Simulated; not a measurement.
**CHSi (doublet): PBE0, B3LYP over a scan of the distance Si1–H3, 6-31G**

Aim: run CHSi (doublet) with these functionals over a scan of the distance Si1–H3, and hold them against the top wave-function level at the same points.

Method: 6-31G, all electrons in the functionals; program: unnamed code, Gaussian basis.

The runs, in order: PBE0, B3LYP, at 1.225 Å; 1.331 Å; 1.500 Å; 1.667 Å; 1.817 Å; 2.120 Å; 2.368 Å; 2.730 Å; 3.285 Å; 4.045 Å; 4.998 Å.

24 further runs of the same task are left out: 5 for a known fault of the program, 16 that didn't finish, 3 set aside as unsound or not needed.

### 1 The system

The geometry derives from a PBE0/def2-TZVP stationary point (not a proven minimum). One bond is set to the value named and the two fragments are kept rigid.

3 atoms, charge 0, spin multiplicity 2.

Atoms are counted from 1 here; the program's logs count them from 0.

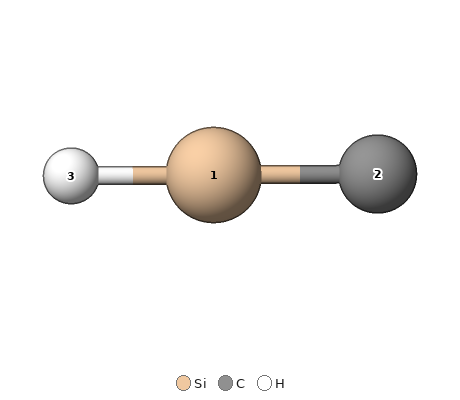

The structure; silicon light orange, carbon grey, hydrogen white; atoms are numbered from 1 in the order of the file.

No dispersion term is added. B3LYP takes the VWN-RPA correlation.

The geometry shown and the zero of energy belong to the point 1.500 Å. The yardstick, FCI, and other wave-function levels (R restricted, U unrestricted, valence and pair active spaces) come from earlier runs.

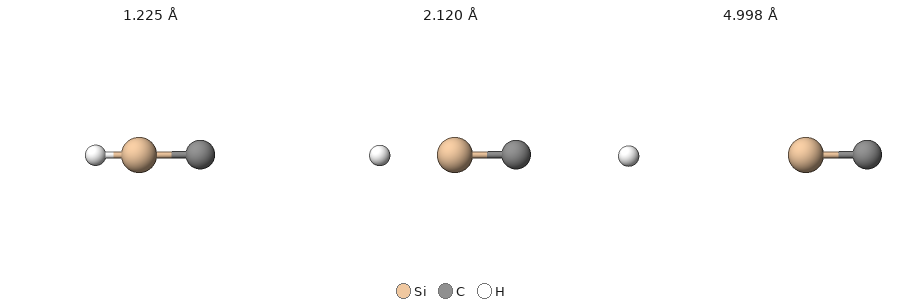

Three points of the scan; sticks are drawn by distance.

### 2 PBE0, 1.225 Å

Contents of in.yaml:

```yaml
crystal:
  periodic: [false, false, false]
  atoms:
    - {symbol: Si, position_ang: [0.000000, 0.000000, 0.167090]}
    - {symbol: C, position_ang: [0.000000, 0.000000, -1.559180]}
    - {symbol: H, position_ang: [0.000000, 0.000000, 1.392090]}
basis:
  gaussian: {orbitals: 6-31G}
magnetization: {spin_polarized: true, initial_magnetization: 1}
hamiltonian: {xc: {name: PBE0}}
output: {orbitals: {seedname: orbitals}}
```

Run with:

```console
> dft run in.yaml --threads 1 --pin off --events-out ev --progress --plain --max-ram 2393MiB
```

Log:

```text
Functional definition: PBE0
  name "PBE0"
  cite "Adamo & Barone, J. Chem. Phys. 110, 6158 (1999) doi:10.1063/1.478522"
  cite "Perdew, Burke & Ernzerhof, Phys. Rev. Lett. 77, 3865 (1996) doi:10.1103/PhysRevLett.77.3865"
  parent pbe
  parameter a = 0.25
  parameter kappa = 0.804
  parameter beta = 0.06672455060314922
  exchange = (1 - a)*pbe_x(kappa = kappa, mu = beta*pi^2/3) + a*exact_x
  correlation = pbe_c(beta = beta)
299 factors; integrals over basis functions are off by at most 1.1e-4 eV
mean field evaluation 1: about -8912.1513 eV, gradient 2.6e1 eV
mean field evaluation 2: about -8876.6332 eV, gradient 6.0e1 eV
mean field evaluation 4: about -8916.7061 eV, gradient 1.3e0 eV
mean field evaluation 8: about -8916.7701 eV, gradient 7.4e-2 eV
mean field evaluation 16: about -8916.7712 eV, gradient 3.9e-4 eV
mean field evaluation 32: about -8915.6102 eV, gradient 4.8e0 eV
mean field -8916.77122431 eV, -327.6852984888 hartree, gradient 1.0e-5 eV, S^2 0.751842; 3 other end points of the search recorded, 0 dependent functions left out
reference -8916.77124531 eV, -327.6852992603 hartree; 11, 10 occupied and 13, 14 virtual orbitals, 299 factors
Total energy: -8916.77124531 eV, -327.6852992603 hartree
```

Run time: 1.1 s. Hardware: 1 thread of Arm Neoverse V1, shared host.

From the report: ⟨S²⟩ of the determinant 0.752 (pure doublet: 0.75).

### 3 PBE0, 1.331 Å

Contents of in.yaml:

```yaml
crystal:
  periodic: [false, false, false]
  atoms:
    - {symbol: Si, position_ang: [0.000000, 0.000000, 0.131757]}
    - {symbol: C, position_ang: [0.000000, 0.000000, -1.594513]}
    - {symbol: H, position_ang: [0.000000, 0.000000, 1.462757]}
basis:
  gaussian: {orbitals: 6-31G}
magnetization: {spin_polarized: true, initial_magnetization: 1}
hamiltonian: {xc: {name: PBE0}}
output: {orbitals: {seedname: orbitals}}
```

Launched as before.

Log (excerpt; [...] marks lines left out):

```text
Functional definition: PBE0
  name "PBE0"
  cite "Adamo & Barone, J. Chem. Phys. 110, 6158 (1999) doi:10.1063/1.478522"
  cite "Perdew, Burke & Ernzerhof, Phys. Rev. Lett. 77, 3865 (1996) doi:10.1103/PhysRevLett.77.3865"
  parent pbe
[...]
299 factors; integrals over basis functions are off by at most 1.4e-4 eV
[...]
mean field -8917.46428979 eV, -327.7107681753 hartree, gradient 1.7e-5 eV, S^2 0.751812; 3 other end points of the search recorded, 0 dependent functions left out
reference -8917.46431075 eV, -327.7107689456 hartree; 11, 10 occupied and 13, 14 virtual orbitals, 299 factors
Total energy: -8917.46431075 eV, -327.7107689456 hartree
```

Run time: 1 s. Hardware: 1 thread of Arm Neoverse V1, shared host.

From the report: ⟨S²⟩ of the determinant 0.752 (pure doublet: 0.75).

The fields below are evaluated on a grid from the run's orbitals.

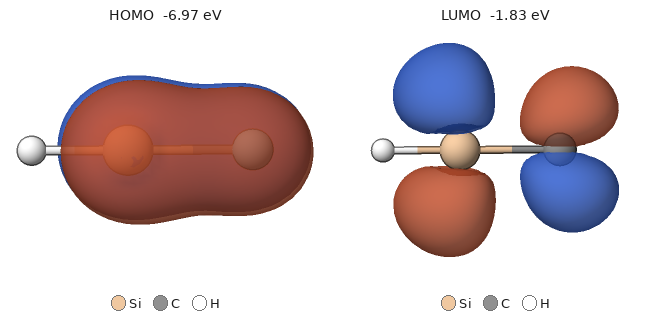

Frontier orbitals at PBE0/6-31G (alpha spin); each surface holds 70 % of the orbital's density, blue and red mark the sign.

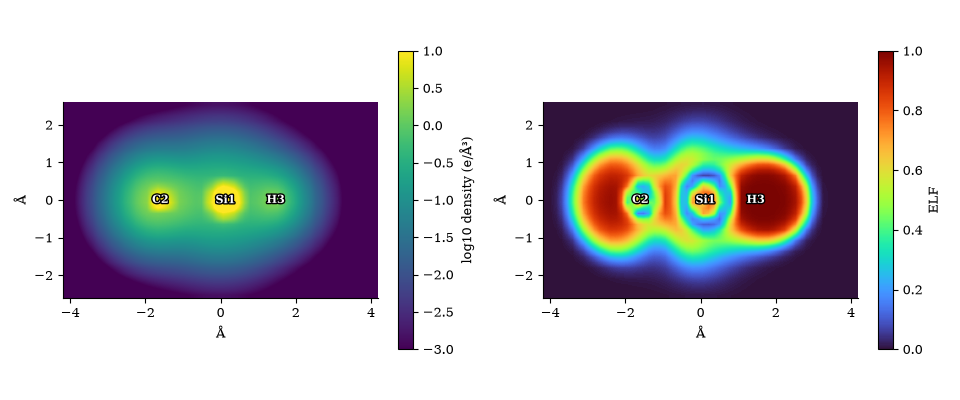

Density (left) and ELF (right) in a plane through or near 3 of the atoms.

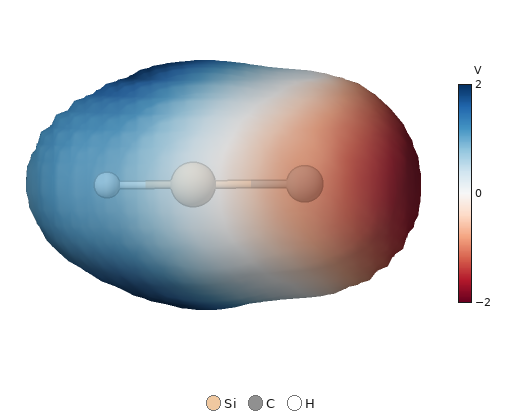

The potential that a unit positive charge feels on the 0.002 e/bohr³ surface, from -1.71 V near C2 to 2.00 V near Si1.

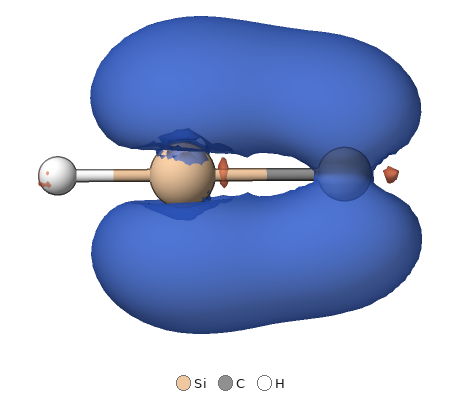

Spin density at ±0.02 e/Å³ (alpha excess blue, beta excess red).

### 4 PBE0, 1.500 Å

Contents of in.yaml:

```yaml
crystal:
  periodic: [false, false, false]
  atoms:
    - {symbol: Si, position_ang: [0.000000, 0.000000, 0.075579]}
    - {symbol: C, position_ang: [0.000000, 0.000000, -1.650691]}
    - {symbol: H, position_ang: [0.000000, 0.000000, 1.575112]}
basis:
  gaussian: {orbitals: 6-31G}
magnetization: {spin_polarized: true, initial_magnetization: 1}
hamiltonian: {xc: {name: PBE0}}
output: {forces: true, orbitals: {seedname: orbitals}}
```

Launched as before.

Log (excerpt; [...] marks lines left out):

```text
Functional definition: PBE0
  name "PBE0"
  cite "Adamo & Barone, J. Chem. Phys. 110, 6158 (1999) doi:10.1063/1.478522"
  cite "Perdew, Burke & Ernzerhof, Phys. Rev. Lett. 77, 3865 (1996) doi:10.1103/PhysRevLett.77.3865"
  parent pbe
[...]
299 factors; integrals over basis functions are off by at most 1.6e-4 eV
[...]
mean field -8917.80319464 eV, -327.7232226989 hartree, gradient 2.3e-5 eV, S^2 0.751812; 3 other end points of the search recorded, 0 dependent functions left out
[...]
reference -8917.80321513 eV, -327.7232234519 hartree; 11, 10 occupied and 13, 14 virtual orbitals, 299 factors
Total energy: -8917.80321513 eV, -327.7232234519 hartree
Atom 0 at     0.000000     0.000000     0.075579 Å, force    -0.000000    -0.000000     1.455673 eV/Å
Atom 1 at     0.000000     0.000000    -1.650691 Å, force     0.000000     0.000000    -1.611409 eV/Å
Atom 2 at     0.000000     0.000000     1.575112 Å, force     0.000000     0.000000     0.155735 eV/Å
Dipole moment:    -0.000000     0.000000     0.668451 e Å
```

It took 1.2 s on 1 thread of Arm Neoverse V1, shared host.

From the report: ⟨S²⟩ of the determinant 0.752 (pure doublet: 0.75).

### 5 PBE0, 1.667 Å

Contents of in.yaml:

```yaml
crystal:
  periodic: [false, false, false]
  atoms:
    - {symbol: Si, position_ang: [0.000000, 0.000000, 0.019757]}
    - {symbol: C, position_ang: [0.000000, 0.000000, -1.706513]}
    - {symbol: H, position_ang: [0.000000, 0.000000, 1.686757]}
basis:
  gaussian: {orbitals: 6-31G}
magnetization: {spin_polarized: true, initial_magnetization: 1}
hamiltonian: {xc: {name: PBE0}}
output: {forces: true, orbitals: {seedname: orbitals}}
```

Launched as before.

Log (excerpt; [...] marks lines left out):

```text
Functional definition: PBE0
  name "PBE0"
  cite "Adamo & Barone, J. Chem. Phys. 110, 6158 (1999) doi:10.1063/1.478522"
  cite "Perdew, Burke & Ernzerhof, Phys. Rev. Lett. 77, 3865 (1996) doi:10.1103/PhysRevLett.77.3865"
  parent pbe
[...]
299 factors; integrals over basis functions are off by at most 1.6e-4 eV
[...]
mean field -8917.64374175 eV, -327.7173629133 hartree, gradient 4.1e-5 eV, S^2 0.752053; 3 other end points of the search recorded, 0 dependent functions left out
[...]
reference -8917.64376201 eV, -327.7173636580 hartree; 11, 10 occupied and 13, 14 virtual orbitals, 299 factors
Total energy: -8917.64376201 eV, -327.7173636580 hartree
Atom 0 at     0.000000     0.000000     0.019757 Å, force     0.000000     0.000000     3.464373 eV/Å
Atom 1 at     0.000000     0.000000    -1.706513 Å, force    -0.000000    -0.000000    -1.667377 eV/Å
Atom 2 at     0.000000     0.000000     1.686757 Å, force    -0.000000    -0.000000    -1.796996 eV/Å
Dipole moment:    -0.000000    -0.000000     0.616724 e Å
```

Run time: 1.2 s. Hardware: 1 thread of Arm Neoverse V1, shared host.

From the report: ⟨S²⟩ of the determinant 0.752 (pure doublet: 0.75).

From 1.500 Å: +3.7 kcal/mol.

Orbitals, density, ELF and potential are computed afterwards from the orbital file.

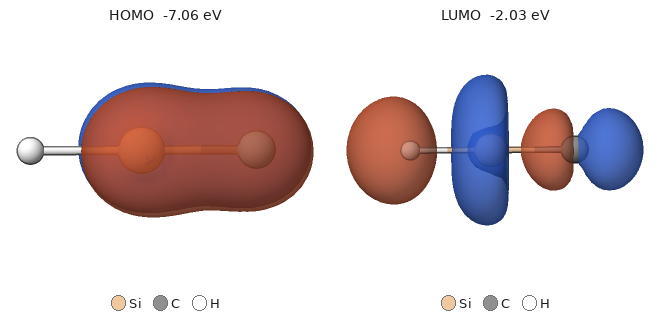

Frontier orbitals at PBE0/6-31G (alpha spin); each surface holds 70 % of the orbital's density, blue and red mark the sign.

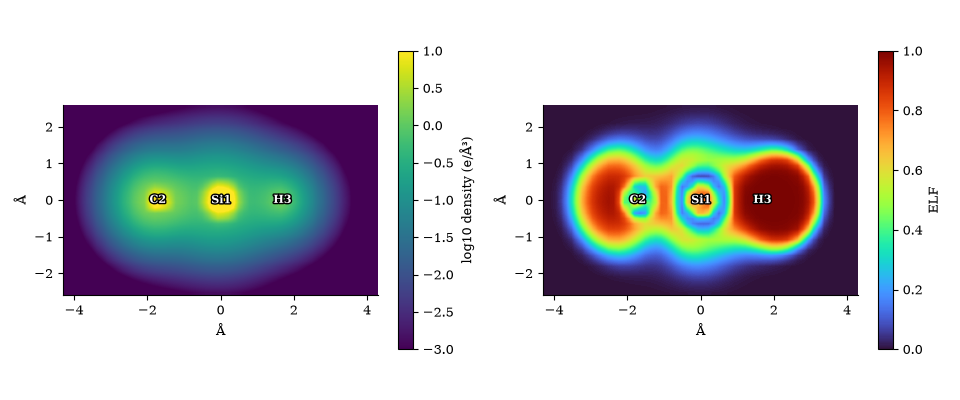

Density (left) and ELF (right) in a plane through or near 3 of the atoms.

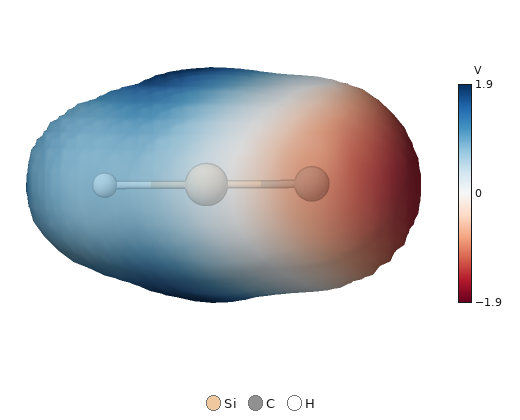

The potential that a unit positive charge feels on the 0.002 e/bohr³ surface, from -1.50 V near C2 to 1.90 V near Si1.

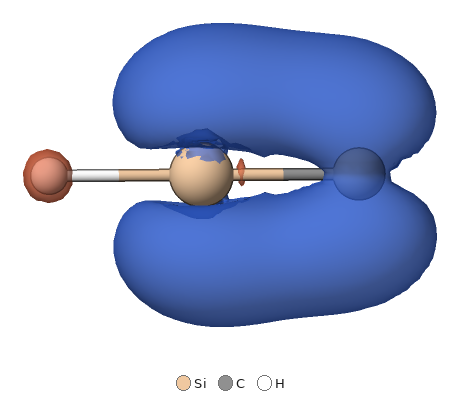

Spin density at ±0.02 e/Å³ (alpha excess blue, beta excess red).

### 6 PBE0, 1.817 Å

Contents of in.yaml:

```yaml
crystal:
  periodic: [false, false, false]
  atoms:
    - {symbol: Si, position_ang: [0.000000, 0.000000, -0.030243]}
    - {symbol: C, position_ang: [0.000000, 0.000000, -1.756513]}
    - {symbol: H, position_ang: [0.000000, 0.000000, 1.786757]}
basis:
  gaussian: {orbitals: 6-31G}
magnetization: {spin_polarized: true, initial_magnetization: 1}
hamiltonian: {xc: {name: PBE0}}
output: {orbitals: {seedname: orbitals}}
```

Launched as before.

Log (excerpt; [...] marks lines left out):

```text
Functional definition: PBE0
  name "PBE0"
  cite "Adamo & Barone, J. Chem. Phys. 110, 6158 (1999) doi:10.1063/1.478522"
  cite "Perdew, Burke & Ernzerhof, Phys. Rev. Lett. 77, 3865 (1996) doi:10.1103/PhysRevLett.77.3865"
  parent pbe
[...]
299 factors; integrals over basis functions are off by at most 1.4e-4 eV
[...]
mean field -8917.31031501 eV, -327.7051097065 hartree, gradient 2.8e-5 eV, S^2 0.753589; 5 other end points of the search recorded, 0 dependent functions left out
reference -8917.31033548 eV, -327.7051104587 hartree; 11, 10 occupied and 13, 14 virtual orbitals, 299 factors
Total energy: -8917.31033548 eV, -327.7051104587 hartree
```

It took 1.2 s on 1 thread of Arm Neoverse V1, shared host.

From the report: ⟨S²⟩ of the determinant 0.754 (pure doublet: 0.75).

From 1.500 Å: +11.4 kcal/mol.

Orbitals, density, ELF and potential are computed afterwards from the orbital file.

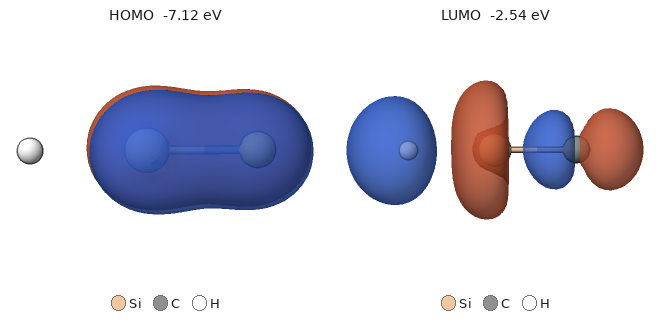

Frontier orbitals at PBE0/6-31G (alpha spin); each surface holds 70 % of the orbital's density, blue and red mark the sign.

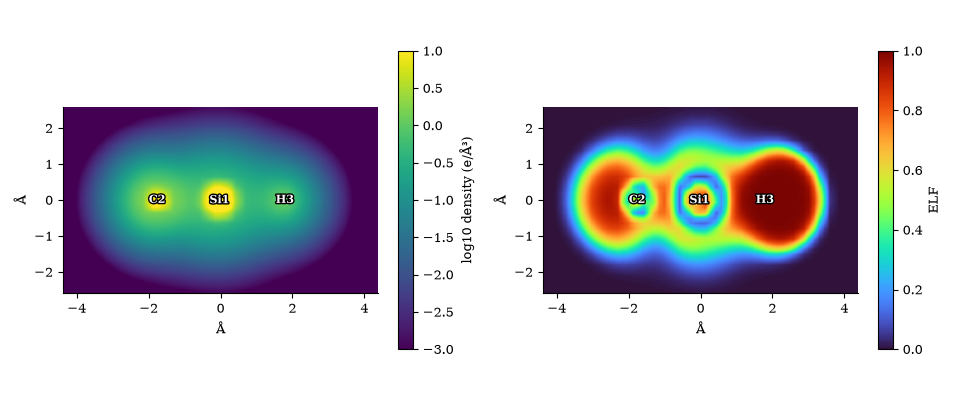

Density (left) and ELF (right) in a plane through or near 3 of the atoms.

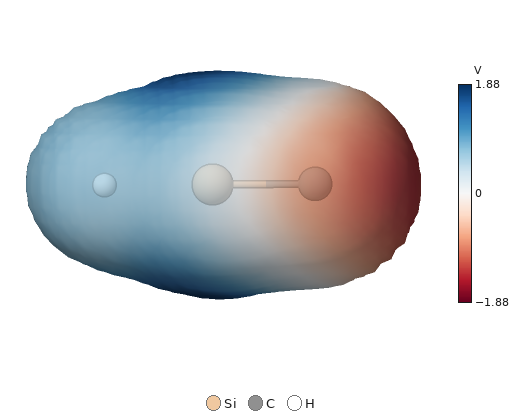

Electrostatic potential on the surface of density 0.002 e/bohr³; red is low, blue high. It runs from -1.38 V near C2 to 1.88 V near Si1.

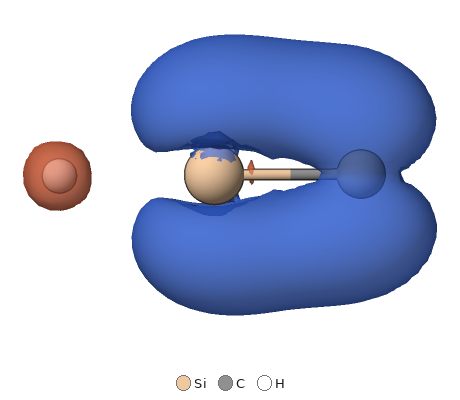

Spin density at ±0.02 e/Å³ (alpha excess blue, beta excess red).

### 7 PBE0, 2.120 Å

Contents of in.yaml:

```yaml
crystal:
  periodic: [false, false, false]
  atoms:
    - {symbol: Si, position_ang: [0.000000, 0.000000, -0.131243]}
    - {symbol: C, position_ang: [0.000000, 0.000000, -1.857513]}
    - {symbol: H, position_ang: [0.000000, 0.000000, 1.988757]}
basis:
  gaussian: {orbitals: 6-31G}
magnetization: {spin_polarized: true, initial_magnetization: 1}
hamiltonian: {xc: {name: PBE0}}
output: {forces: true, orbitals: {seedname: orbitals}}
```

Launched as before.

Log (excerpt; [...] marks lines left out):

```text
Functional definition: PBE0
  name "PBE0"
  cite "Adamo & Barone, J. Chem. Phys. 110, 6158 (1999) doi:10.1063/1.478522"
  cite "Perdew, Burke & Ernzerhof, Phys. Rev. Lett. 77, 3865 (1996) doi:10.1103/PhysRevLett.77.3865"
  parent pbe
[...]
299 factors; integrals over basis functions are off by at most 1.6e-4 eV
[...]
mean field -8916.53286756 eV, -327.6765390399 hartree, gradient 2.0e-5 eV, S^2 1.064575; 5 other end points of the search recorded, 0 dependent functions left out
[...]
reference -8916.53288771 eV, -327.6765397804 hartree; 11, 10 occupied and 13, 14 virtual orbitals, 299 factors
Total energy: -8916.53288771 eV, -327.6765397804 hartree
Atom 0 at     0.000000     0.000000    -0.131243 Å, force     0.000000    -0.000000     3.756919 eV/Å
Atom 1 at     0.000000     0.000000    -1.857513 Å, force    -0.000000     0.000000    -1.720962 eV/Å
Atom 2 at     0.000000     0.000000     1.988757 Å, force    -0.000000     0.000000    -2.035957 eV/Å
Dipole moment:     0.000000     0.000000     0.399794 e Å
```

It took 1.3 s on 1 thread of Arm Neoverse V1, shared host.

From the report: ⟨S²⟩ of the determinant 1.065 (pure doublet: 0.75).

From 1.500 Å: +29.3 kcal/mol.

### 8 PBE0, 2.368 Å

Contents of in.yaml:

```yaml
crystal:
  periodic: [false, false, false]
  atoms:
    - {symbol: Si, position_ang: [0.000000, 0.000000, -0.213910]}
    - {symbol: C, position_ang: [0.000000, 0.000000, -1.940180]}
    - {symbol: H, position_ang: [0.000000, 0.000000, 2.154090]}
basis:
  gaussian: {orbitals: 6-31G}
magnetization: {spin_polarized: true, initial_magnetization: 1}
hamiltonian: {xc: {name: PBE0}}
output: {orbitals: {seedname: orbitals}}
```

The command is unchanged.

Log (excerpt; [...] marks lines left out):

```text
Functional definition: PBE0
  name "PBE0"
  cite "Adamo & Barone, J. Chem. Phys. 110, 6158 (1999) doi:10.1063/1.478522"
  cite "Perdew, Burke & Ernzerhof, Phys. Rev. Lett. 77, 3865 (1996) doi:10.1103/PhysRevLett.77.3865"
  parent pbe
[...]
299 factors; integrals over basis functions are off by at most 1.2e-4 eV
[...]
mean field -8916.18230661 eV, -327.6636561624 hartree, gradient 4.8e-6 eV, S^2 1.490635; 8 other end points of the search recorded, 0 dependent functions left out
reference -8916.18232723 eV, -327.6636569203 hartree; 11, 10 occupied and 13, 14 virtual orbitals, 299 factors
Total energy: -8916.18232723 eV, -327.6636569203 hartree
```

Run time: 3 s. Hardware: 1 thread of Arm Neoverse V1, shared host.

From the report: ⟨S²⟩ of the determinant 1.491 (pure doublet: 0.75). The determinant is far from a pure spin state, so its energy mixes those of several spin states (harmless only where they are near-degenerate, as at dissociation).

From 1.500 Å: +37.4 kcal/mol.

### 9 PBE0, 2.730 Å

Contents of in.yaml:

```yaml
crystal:
  periodic: [false, false, false]
  atoms:
    - {symbol: Si, position_ang: [0.000000, 0.000000, -0.334577]}
    - {symbol: C, position_ang: [0.000000, 0.000000, -2.060847]}
    - {symbol: H, position_ang: [0.000000, 0.000000, 2.395423]}
basis:
  gaussian: {orbitals: 6-31G}
magnetization: {spin_polarized: true, initial_magnetization: 1}
hamiltonian: {xc: {name: PBE0}}
output: {forces: true, orbitals: {seedname: orbitals}}
```

Same command.

Log (excerpt; [...] marks lines left out):

```text
Functional definition: PBE0
  name "PBE0"
  cite "Adamo & Barone, J. Chem. Phys. 110, 6158 (1999) doi:10.1063/1.478522"
  cite "Perdew, Burke & Ernzerhof, Phys. Rev. Lett. 77, 3865 (1996) doi:10.1103/PhysRevLett.77.3865"
  parent pbe
[...]
299 factors; integrals over basis functions are off by at most 9.4e-5 eV
[...]
mean field -8915.98338587 eV, -327.6563459600 hartree, gradient 1.2e-5 eV, S^2 1.712477; 12 other end points of the search recorded, 0 dependent functions left out
[...]
reference -8915.98340734 eV, -327.6563467493 hartree; 11, 10 occupied and 13, 14 virtual orbitals, 299 factors
Total energy: -8915.98340734 eV, -327.6563467493 hartree
Atom 0 at     0.000000     0.000000    -0.334577 Å, force    -0.000000     0.000000     1.683849 eV/Å
Atom 1 at     0.000000     0.000000    -2.060847 Å, force     0.000000    -0.000000    -1.390509 eV/Å
Atom 2 at     0.000000     0.000000     2.395423 Å, force     0.000000     0.000000    -0.293340 eV/Å
Dipole moment:    -0.000000     0.000000     0.241317 e Å
```

Wall time 4.5 s (1 thread of Arm Neoverse V1, shared host).

From the report: ⟨S²⟩ of the determinant 1.712 (pure doublet: 0.75). The determinant is far from a pure spin state, so its energy mixes those of several spin states (harmless only where they are near-degenerate, as at dissociation).

From 1.500 Å: +42.0 kcal/mol.

### 10 PBE0, 3.285 Å

Contents of in.yaml:

```yaml
crystal:
  periodic: [false, false, false]
  atoms:
    - {symbol: Si, position_ang: [0.000000, 0.000000, -0.519577]}
    - {symbol: C, position_ang: [0.000000, 0.000000, -2.245847]}
    - {symbol: H, position_ang: [0.000000, 0.000000, 2.765423]}
basis:
  gaussian: {orbitals: 6-31G}
magnetization: {spin_polarized: true, initial_magnetization: 1}
hamiltonian: {xc: {name: PBE0}}
output: {forces: true, orbitals: {seedname: orbitals}}
```

Launched as before.

Log (excerpt; [...] marks lines left out):

```text
Functional definition: PBE0
  name "PBE0"
  cite "Adamo & Barone, J. Chem. Phys. 110, 6158 (1999) doi:10.1063/1.478522"
  cite "Perdew, Burke & Ernzerhof, Phys. Rev. Lett. 77, 3865 (1996) doi:10.1103/PhysRevLett.77.3865"
  parent pbe
[...]
299 factors; integrals over basis functions are off by at most 1.6e-4 eV
[...]
mean field -8915.90353902 eV, -327.6534116423 hartree, gradient 1.6e-6 eV, S^2 1.794072; 19 other end points of the search recorded, 0 dependent functions left out
[...]
reference -8915.90356182 eV, -327.6534124804 hartree; 11, 10 occupied and 13, 14 virtual orbitals, 299 factors
Total energy: -8915.90356182 eV, -327.6534124804 hartree
Atom 0 at     0.000000     0.000000    -0.519577 Å, force    -0.000000    -0.000000     1.337251 eV/Å
Atom 1 at     0.000000     0.000000    -2.245847 Å, force     0.000000     0.000000    -1.276114 eV/Å
Atom 2 at     0.000000     0.000000     2.765423 Å, force     0.000000     0.000000    -0.061137 eV/Å
Dipole moment:     0.000000    -0.000000     0.232042 e Å
```

Wall time 6 s (1 thread of Arm Neoverse V1, shared host).

From the report: ⟨S²⟩ of the determinant 1.794 (pure doublet: 0.75). The determinant is far from a pure spin state, so its energy mixes those of several spin states (harmless only where they are near-degenerate, as at dissociation).

From 1.500 Å: +43.8 kcal/mol.

(Continued in part 2 of 2.)
